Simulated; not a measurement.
**K2TiF6 (P-3m1):H_i (bond centre, by F), thermodynamic levels from a 54-atom cell**

Wanted: the transition levels of a hydrogen interstitial in K2TiF6 (P-3m1), from a cell of 54 host atoms with 1 H put in.

Main program and level: unnamed code; place-levels on PBEsol runs: charge-transition levels and formation energies with image-charge correction and potential alignment at the atomic sites.

In doubt: warnings of the run leave room for a lower electronic state (in some of the runs), so energies may not be the lowest and differences between runs may mislead.

### Step 1. The structure

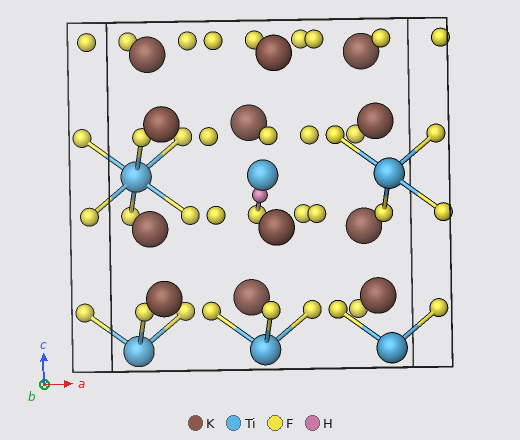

The starting structure, seen slightly off an axis (potassium brown, titanium blue, fluorine yellow, hydrogen pink). Bonds to atoms that aren't drawn are left out.

The cell holds 55 atoms: 12 K, 6 Ti, 36 F and 1 H. Cell: a = 9.892 Å, b = 9.892 Å, c = 9.271 Å, α = 90.0°, β = 90.0°, γ = 120.0°. It derives from K2TiF6 (space group P-3m1). Nearest the centre at fractional (0.667, 0.413, 0.443): H55 at 0.00 Å, F15 at 0.93 Å, Ti36 at 0.94 Å, F48 at 2.07 Å, F50 at 2.07 Å, F12 at 2.12 Å, F17 at 2.12 Å, F54 at 2.82 Å.

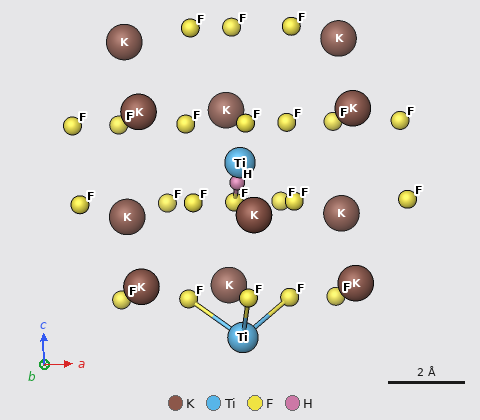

The atoms within 5 Å of the centre.

The host's dielectric constants go in as inputs: (2.35, 2.35, 2.30) for the electrons alone, (9.46, 9.46, 10.69) with the ions, from a response run on this crystal (DFPT, PBEsol) at that run's own cell.

The cell's shortest repeat is 9.3 Å.

### Step 2. The runs of each charge state

A transition level is the Fermi level at which two charge states cost the same, so each charge needs its own total energy, at its own relaxed structure.

Each atom starts 0.05 Å or so off its site in a random direction: a symmetric start keeps its symmetry, and would miss off-centre moves and Jahn–Teller distortions. Forces are taken at one point at (¼, ¼, ¼). The cell holds 1 electron more than the neutral one, with a uniform background that keeps it neutral on the whole.

The sampling was tested on the host first: at the k-points planned (1x1x1 shifted 0.25 0.25 0.25) its energy lies 0.000 eV an atom from the dense-mesh value, under the bound of 0.02 eV set for this test; that bounds the host's error, not the defect's.

One state's input; the others differ in charge, spin, start and seed, and in occupations where the table says so.

Contents of qm1.relax_smeared/input.yaml:

```yaml
crystal:
  lattice:
    - [8.56710139, 4.94621829, 0.0]
    - [-8.56710139, 4.94621829, 0.0]
    - [0.0, 0.0, 9.27079575]
  atoms:
    - { symbol: K, position: [0.0, 0.66666667, 0.34990606] }
    - { symbol: K, position: [0.33333333, 0.33333333, 0.34990606] }
    - { symbol: K, position: [0.66666667, 0.0, 0.34990606] }
[... 2 atom lines left out ...]
    - { symbol: K, position: [0.66666667, 0.66666667, 0.15009394] }
[... 4 atom lines left out ...]
    - { symbol: F, position: [0.49040457, 0.66666667, 0.38727706] }
    - { symbol: F, position: [0.8237379, 0.33333333, 0.38727706] }
[... 2 atom lines left out ...]
    - { symbol: F, position: [0.66666667, 0.49040457, 0.38727706] }
[... 1 atom line left out ...]
    - { symbol: F, position: [0.50959543, 0.1762621, 0.38727706] }
    - { symbol: F, position: [0.84292877, 0.84292877, 0.38727706] }
[... 2 atom lines left out ...]
    - { symbol: F, position: [0.8237379, 0.49040457, 0.11272294] }
[... 1 atom line left out ...]
    - { symbol: F, position: [0.50959543, 0.33333333, 0.11272294] }
[... 3 atom lines left out ...]
    - { symbol: F, position: [0.66666667, 0.1762621, 0.11272294] }
[... 5 atom lines left out ...]
    - { symbol: K, position: [0.66666667, 0.66666667, 0.65009394] }
[... 2 atom lines left out ...]
    - { symbol: Ti, position: [0.66666667, 0.33333333, 0.5] }
[... 11 atom lines left out ...]
    - { symbol: F, position: [0.8237379, 0.49040457, 0.61272294] }
[... 1 atom line left out ...]
    - { symbol: F, position: [0.50959543, 0.33333333, 0.61272294] }
[... 1 atom line left out ...]
    - { symbol: F, position: [0.0, 0.84292877, 0.61272294] }
    - { symbol: F, position: [0.33333333, 0.50959543, 0.61272294] }
    - { symbol: F, position: [0.66666667, 0.1762621, 0.61272294] }
    - { symbol: H, position: [0.666667, 0.412543, 0.443075] }
  host:
    repeats: [1, 1, 2]
    atoms:
      - { symbol: K, position: [0.0, 0.66666667, 0.69981213] }
      - { symbol: K, position: [0.33333333, 0.33333333, 0.69981213] }
      # ... 25 more atoms of the perfect host
total_charge: -1
basis:
  ecutwfc: 420
  xc_grid: 2
hamiltonian:
  xc: pbesol
kpoints:
  mp_grid: { grid: [1, 1, 1], shift: [0.25, 0.25, 0.25] }
scf:
  occupations: { method: fermi_dirac, width: 0.01 }
  max_iter: 80
output:
  forces: true
  charged_corrections:
    epsilon: [2.35, 2.35, 2.3]
    static_epsilon: [9.46, 9.46, 10.69]
    defect_position: [0.666667, 0.412543, 0.443075]
relax:
  f_tol: 0.02
  max_steps: 80
  random_displacement: { amplitude: 0.05, seed: 5801 }
checkpoint:
  write: "../qm1.relax_smeared.run"
  compress: false
  write_wavefunctions: true
  write_every: 100000
```

The run is started by

```bash
dft run input.yaml --threads 4 --pin off --max-ram 7536MiB --backend cpu --events-out ev --progress --plain --runs-dir out
```

Defect states can disperse in a cell of this size, so the energy is taken again at a 2×2×2 shifted mesh, on the relaxed structure.

The run of this state that the levels use, under PBEsol:

Contents of qm1.point/input.yaml:

```yaml
crystal:
  checkpoint: "../qm1.relax_smeared.run"
  host: checkpoint
total_charge: -1
basis:
  ecutwfc: 420
  xc_grid: 2
hamiltonian:
  xc: pbesol
kpoints:
  mp_grid: { grid: [2, 2, 2], shift: [0.5, 0.5, 0.5] }
scf:
  occupations: { method: fermi_dirac, width: 0.01 }
  max_iter: 80
output:
  forces: true
  eigenvalues: true
  charged_corrections:
    epsilon: [2.35, 2.35, 2.3]
    static_epsilon: [9.46, 9.46, 10.69]
    defect_position: [0.666667, 0.412543, 0.443075]
  eigenstates: { localisation: true }
  populations: true
  band_densities: [{ bands: [v1, v1] }, { bands: [c1, c1] }]
  write_density: true
  write_potential: true
  volumetric_format: npy
checkpoint:
  read: "../qm1.relax_smeared.run"
  write: "../qm1.point.run"
  compress: false
  write_wavefunctions: false
  write_every: 100000
```

Relaxations under PBEsol at one point at (¼, ¼, ¼); times on 4 threads of Arm Neoverse V1, shared host:

```csv
charge,moment (μB),occupations,outcome,steps,largest displacement against the far atoms (Å),time
−1,0,fixed,not converged,-,-,53 s
−1,0,fermi-dirac,converged,17,1.88,8.4 min
0,1,fixed,converged,17,1.22,16 min
+1,0,fixed,converged,15,1.87,2.7 min
−1,2,fixed,converged,18,1.22,25 min
```

Single points under PBEsol at a 2×2×2 shifted mesh; times on 4 threads of Arm Neoverse V1, shared host:

```csv
charge,moment (μB),occupations,outcome,time
−1,0,fermi-dirac,converged,1.8 min
0,1,fermi-dirac,converged,4.1 min
+1,0,fermi-dirac,converged,58 s
−1,2,fermi-dirac,converged,6.2 min
```

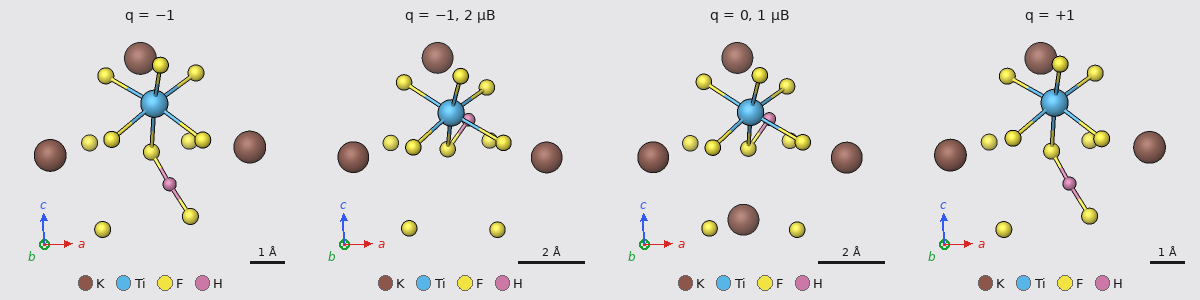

The structures near the centre after relaxation with PBEsol, by charge.

Distances (Å) from H55 to the nearest atoms after relaxation with PBEsol:

```csv
charge,moment (μB),1.,2.,3.,4.,5.,6.
−1,0,F 1.14,F 1.14,F 2.44,F 2.45,Ti 2.70,Ti 2.71
−1,2,F 1.11,F 1.19,Ti 2.13,F 2.48,F 2.62,K 2.65
0,1,F 1.11,F 1.19,Ti 2.13,F 2.52,F 2.62,K 2.64
+1,0,F 1.14,F 1.14,F 2.42,F 2.42,Ti 2.71,Ti 2.71
```

### Step 3. place-levels, PBEsol

A charged cell interacts with its images and the background, and its potential has another zero than the host's. place-levels removes the first by a point-charge model, screened by the static dielectric constant since the ions have relaxed around the charge, and the second by comparing potentials at atoms far from the defect.

The host is a run of the defect-free crystal in the same cutoffs, grids and k-points, so that basis and sampling errors cancel in part in the differences. Its band edges come from a run of the primitive cell that searches the zone for them. The host is run in a cell of 27 atoms on a matching mesh. Chemical potentials are energies per atom of H (H2 molecule), run with the same functional and cutoff.

Contents of levels.point.yaml:

```yaml
host:
  run: host.point.run
  levels_from: { run: edges.point.run }
states: [qm1.point.run, q0_M1.point.run, qp1.point.run, qm1_M2.point.run]
geometry_from:
  qm1.point.run: qm1.relax_smeared.run
  q0_M1.point.run: q0_M1.relax.run
  qp1.point.run: qp1.relax.run
  qm1_M2.point.run: qm1_M2.relax.run
  host.point.run: host.relax.run
chemical_potentials:
  H:
    energy: -15.609288
    dataset: "<sha256 of the dataset>"
epsilon: [2.35, 2.35, 2.3]
static_epsilon: [9.46, 9.46, 10.69]
vertical:
  - { from: qm1.point.run, to: qm1.point_neutral.run }
  - { from: qp1.point.run, to: qp1.point_neutral.run }
  - { from: qm1_M2.point.run, to: qm1_M2.point_neutral.run }
```

The run is started by

```bash
dft place-levels levels.point.yaml -- --threads 4 --pin off --max-ram 7536MiB
```

Numbers of over 12 decimals in the logs are rounded to 6 here.

Output:

```text
[... repeated set-up lines and file paths are left out, and long positions are rounded to six places ...]
(+1/0) 5.385 eV above the valence edge, in the conduction band; not on the lower envelope
(0/-1) 4.636 eV above the valence edge, 0.371 eV under the conduction edge; not on the lower envelope
(+1/-1) 5.011 eV above the valence edge, in the conduction band: charges between them are lowest nowhere
formation energy of charge +1: -3.429 eV with the Fermi level at the valence edge
formation energy of charge 0: +1.956 eV with the Fermi level at the valence edge
formation energy of charge -1: +6.592 eV with the Fermi level at the valence edge
vertical -1 to 0: no energy, since no alignment is typed
  the change from vertical[0].from (qm1.point.run) to vertical[0].to (qm1.point_neutral.run): by its potential at epsilon [2.35, 2.35, 2.3] it stands at 0.186 0.890 0.754, with an rms radius of about 6.0 Å (3.0 3.1 4.1 Å across the planes of the cell's [...]
vertical +1 to 0: no energy, since no alignment is typed
  the change from vertical[1].from (qp1.point.run) to vertical[1].to (qp1.point_neutral.run): by its potential at epsilon [2.35, 2.35, 2.3] it stands at 0.644 0.300 0.744, with an rms radius of about 5.0 Å (2.3 2.4 3.7 Å across the planes of the cell's [...]
vertical -1 to 0: no energy, since no alignment is typed
  the change from vertical[2].from (qm1_M2.point.run) to vertical[2].to (qm1_M2.point_neutral.run): by its potential at epsilon [2.35, 2.35, 2.3] it stands at 0.233 0.044 0.988, with an rms radius of about 6.6 Å (4.1 3.4 3.9 Å across the planes of the cell's [...]
  edges by pbesol of host.levels_from (edges.point.run), its mesh sampled to repeats of 27.81 Å (the valence edge +0.006 eV and the conduction edge -0.024 eV from those of the host's own run), gap 5.007 eV; the host is sampled to repeats of 19.78 Å
  the defect's cells are sampled to repeats of 19.78 Å, like sampling
  charge +1: -61948.4612 eV with its correction of +0.295 eV, at epsilon [9.46, 9.46, 10.69], aligned at sites: +0.0688 eV, mean over 29 atomic sites at or beyond 4.64 Å from the defect at [0.6667, 0.4125, 0.4431], with +0.000000 for the charge's moments and [...]
  charge 0: +0.000 eV for its dipole among its images, +0.000 omitted
  states[1] (q0_M1.point.run): levels filled in part (TS 0.013 eV): its energy is of no whole electron's
  charge -1: -61935.2221 eV with its correction of -0.157 eV, at epsilon [9.46, 9.46, 10.69], aligned at sites: +0.3835 eV, mean over 29 atomic sites at or beyond 4.64 Å from the defect at [0.6667, 0.4125, 0.4431], with +0.000000 for the charge's moments and [...]
  states[0] (qm1.point.run): levels filled in part (TS 0.050 eV): its energy is of no whole electron's
  charge -1: states[3] (qm1_M2.point.run) stands 0.487 eV higher, with a moment of 2.00 μB against 0.00
  states[3] (qm1_M2.point.run): levels filled in part (TS 0.015 eV): its energy is of no whole electron's
  of states[2] (qp1.point.run): how wide its charge is, is not read beside other atoms or cores, and a band state would take no correction. [...]
  of states[1] (q0_M1.point.run): its displacements don't fall off away from the defect: farther atoms stand 0.045 Å off the host's places. [...]
  of states[0] (qm1.point.run): how wide its charge is, is not read beside other atoms or cores, and a band state would take no correction. [...]
  of states[3] (qm1_M2.point.run): it parts from the run at its places by a charge that spreads by about 4.1 Å along one vector (1.5 Å or more is wide), by its potential at epsilon [2.35, 2.35, 2.3], taken for that of held ions (one typed too small widens [...]
  vertical[0].from (qm1.point.run): levels filled in part (TS 0.050 eV): its energy is of no whole electron's
  of vertical[0].from (qm1.point.run): of the run under geometry_from: minimisation_begun; [...]
  vertical[0].to (qm1.point_neutral.run): levels filled in part (TS 0.016 eV): its energy is of no whole electron's
  of vertical[0].to (qm1.point_neutral.run): 2 of its atoms bear a moment where their sites in the host bear none, a quarter or more of an element's: the host was run without spin, so run it with spin
  of vertical[1].from (qp1.point.run): it parts from the run at its places by a charge that spreads by about 3.7 Å along one vector (1.6 Å or more is wide), by its potential at epsilon [2.35, 2.35, 2.3], taken for that of held ions (one typed too small widens [...]
  vertical[1].to (qp1.point_neutral.run): levels filled in part (TS 0.019 eV): its energy is of no whole electron's
  vertical[2].from (qm1_M2.point.run): levels filled in part (TS 0.015 eV): its energy is of no whole electron's
  of vertical[2].from (qm1_M2.point.run): its displacements don't fall off away from the defect: farther atoms stand 0.053 Å off the host's places. [...]
  vertical[2].to (qm1_M2.point_neutral.run): levels filled in part (TS 0.012 eV): its energy is of no whole electron's
  of vertical[2].to (qm1_M2.point_neutral.run): its displacements don't fall off away from the defect: farther atoms stand 0.053 Å off the host's places. [...]
```

The job ended after 0.48 s (4 threads of Arm Neoverse V1, shared host).

Levels between the charges placed, in eV above the valence top:

```csv
,gap (eV),(+1/0),(0/−1)
PBEsol,5.01,5.39,4.64
```

Corrections by state:

```csv
charge,moment (μB),image terms and alignment (eV),band filling (eV),ε used,"over the lowest of its charge, as the program ranks them, band filling apart (eV)"
+1,0.0,0.295,-,"principal values (9.46, 9.46, 10.69)",0.000
0,1.0,0.000,-,-,0.000
−1,0.0,-0.157,-,"principal values (9.46, 9.46, 10.69)",0.000
−1,2.0,-0.077,-,"principal values (9.46, 9.46, 10.69)",0.487
```

The charged structures listed were also run neutral, and place-levels reads from each pair, by the potential or the spins, how wide the charge is by which they differ; that can be the carrier of either run.

```csv
charge,rms radius (Å),spread where it is widest against the cell (Å),wide from (Å),reading
+1,5.0,3.69,1.61,wide
−1,6.0,4.08,1.61,wide
```

The neutral runs of these pairs need not share the spin of the lowest neutral state, and very wide values only mean spread over the cell.

From the program's caveats on the states, each cut to its opening words:

- charge +1, −1: how wide its charge is, is not read beside other atoms or cores, and a band state would take no correction
- charge 0 (1 μB): its displacements don't fall off away from the defect: farther atoms stand 0.045 Å off the host's places
- charge −1 (2 μB): it parts from the run at its places by a charge that spreads by about 4.1 Å along one vector (1.5 Å or more is wide), by its potential at epsilon [2.35, 2.35, [...]
- charge −1 (2 μB): its displacements don't fall off away from the defect: farther atoms stand 0.053 Å off the host's places

Chemical potentials of the elements' reference phases, run alike. Formation energies (elemental references), with the Fermi level at the valence top and at the conduction bottom (gap 5.01 eV):

```csv
charge,at valence top (eV),at conduction bottom (eV),correction included (eV)
+1,-3.43,1.58,0.30
0,1.96,1.96,0.00
−1,6.59,1.59,-0.16
```

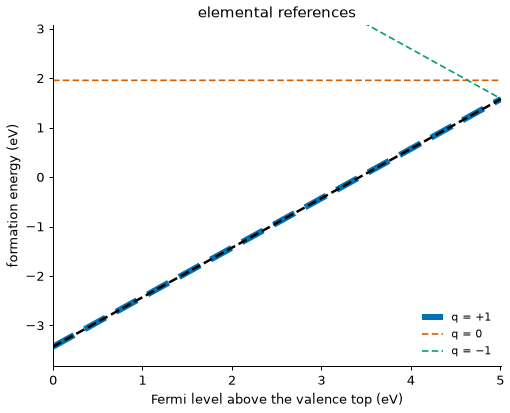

Formation energy against Fermi level; the thick line follows the lowest charge state.

The charge transition levels (eV, zero at the valence-band top of the host):

```csv
,conduction bottom,valence top
"H_i (bond centre, by F)",5.01,0.00
```

```csv
,level,energy (eV)
"H_i (bond centre, by F)",(+1/−1),5.01
```

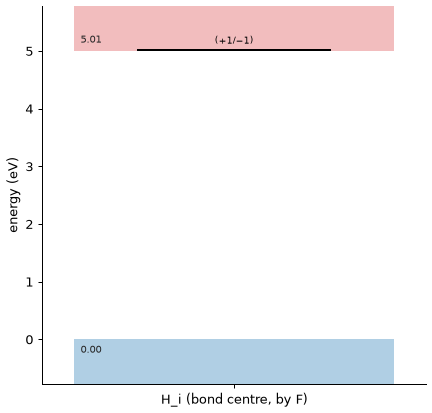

Charge transition levels. Shaded: valence and conduction bands.

### Step 4. What a wrong or other choice does

A choice is tested by changing it alone.

levels.try0.yaml is levels.point.yaml with these lines changed:

```diff
-epsilon: [2.35, 2.35, 2.3]
-static_epsilon: [9.46, 9.46, 10.69]
+epsilon: 500.0
+static_epsilon: 500.0
```

The run is started by

```bash
dft place-levels levels.try0.yaml -- --threads 4 --pin off --max-ram 7536MiB
```

Output:

```text
(+1/0) 5.530 eV above the valence edge, in the conduction band; not on the lower envelope
[...]
formation energy of charge +1: -3.574 eV with the Fermi level at the valence edge
formation energy of charge 0: +1.956 eV with the Fermi level at the valence edge
formation energy of charge -1: +6.447 eV with the Fermi level at the valence edge
vertical -1 to 0: no energy, since no alignment is typed
vertical +1 to 0: no energy, since no alignment is typed
vertical -1 to 0: no energy, since no alignment is typed
[...]
[... the lines on each state left out ...]
```

Run time: 0.48 s. Hardware: 4 threads of Arm Neoverse V1, shared host.

The change: a very large dielectric constant, which removes the point-charge term and changes the alignment.

Levels in eV above the valence top; the changed ones are not the defect's:

```csv
,gap (eV),(+1/0),(0/−1)
changed,5.01,5.53,4.49
as set up,5.01,5.39,4.64
```

The largest shift is 0.14 eV.

### Step 5. Outcome

| Quantity | Value |
| --- | --- |
| gap of the host | 5.01 eV (PBEsol) |
| level (plus 1/0) | 5.39 eV above the valence top, past the conduction bottom, not a change between lowest states |
| level (0/minus 1) | 4.64 eV above the valence top, not a change between lowest states |
| lowest of the charges placed, just above the valence top (0.02 eV) | +1 |
| lowest of the charges placed, just below the conduction bottom (0.02 eV) | +1 |
| lowest formation energy at mid-gap of the charges run, elemental references | -0.93 eV |
| standing of these levels | doubtful, see below |

**Reading.** Of the charges placed (−1, 0 and +1), +1 is the lowest from 0.02 eV above the valence top to 0.02 eV below the conduction bottom, a gap of 5.01 eV. A neutral run at a charged structure lies 0.60 eV below the neutral state placed. Unless it holds a band carrier, charge 0 isn't at its lowest here, and with that energy the steps would read (+1/0) 4.79 eV and (0/−1) 5.23 eV, which can change which charges are lowest. Charges above +1 were not placed, so these runs say nothing of levels that involve them. States placed: +1 at 0 μB; 0 at 1 μB; −1 at 0 μB and 2 μB. Other spin states or structures, where not listed, weren't placed. At charge −1, 0 and +1 the atom put in ends up to 1.9 Å from its starting place, so the name tells the start alone and the levels can join different sites. H is taken at its element; compounds, which aren't counted here, bound the chemical potentials and would shift these formation energies. Limits: PBEsol makes the gap too small and tends to spread out bound carriers; where a gas molecule sets a chemical potential or the host's formation energy, its binding is uncorrected.

[Logs are printed without paths, hosts, clocks, repeated set-up lines and the standing remarks that a program may print on its own settings, such as how far it seeks lower states.]

[Hosts, paths, dates, database ids (printed as entryN), source tags and the programs' standing remarks are cut or masked in the printed files.]

[Where a table of states has a column of steps, it counts the stored structures, which are thinned; the runs took as many ionic steps or more.]

[A defect's name tells the site on which it was built; relaxed atoms can leave that site.]

[For some hosts the program warned that the k-mesh of the response run may be too coarse for force constants and the static dielectric constant; such warnings are not shown here.]
